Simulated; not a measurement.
# Counting the atoms in a cell of ScSi

ScSi in the orthorhombic space group Cmcm; a = 3.947 Å, b = 9.823 Å and c = 3.639 Å. The picture shows the structure after relaxing cell and atoms with PBEsol.

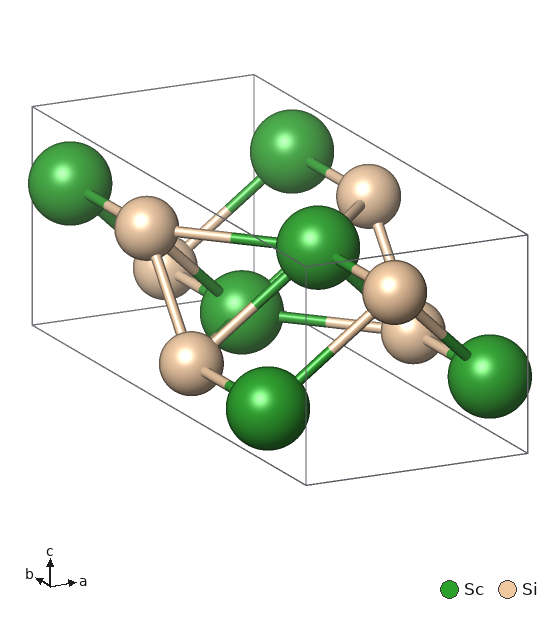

An atom on a face belongs half to this cell, one on an edge a quarter and one at a corner an eighth, since the neighbouring cells share it. That gives:

| element | place | drawn | share of each | atoms |
| --- | --- | --- | --- | --- |
| Sc | on a face | 4 | 1/2 | 2 |
| Sc | inside | 2 | 1 | 2 |
| Si | on a face | 4 | 1/2 | 2 |
| Si | inside | 2 | 1 | 2 |

So the cell holds 4 Sc and 4 Si, which is four formula units of ScSi.

Its volume is 141.11 Å³ and the atoms in it weigh 292.16 u, so the density is 292.16 × 1.6605 / 141.11 = 3.44 g/cm³.

The run says nothing on whether this crystal structure is the stable one.

Run time: 3.2 min on 4 threads of AMD EPYC (Zen 3), shared host (cell relaxation, PBEsol, ScSi, 4 atoms, k-mesh 14×14×14, cutoff 420 eV).
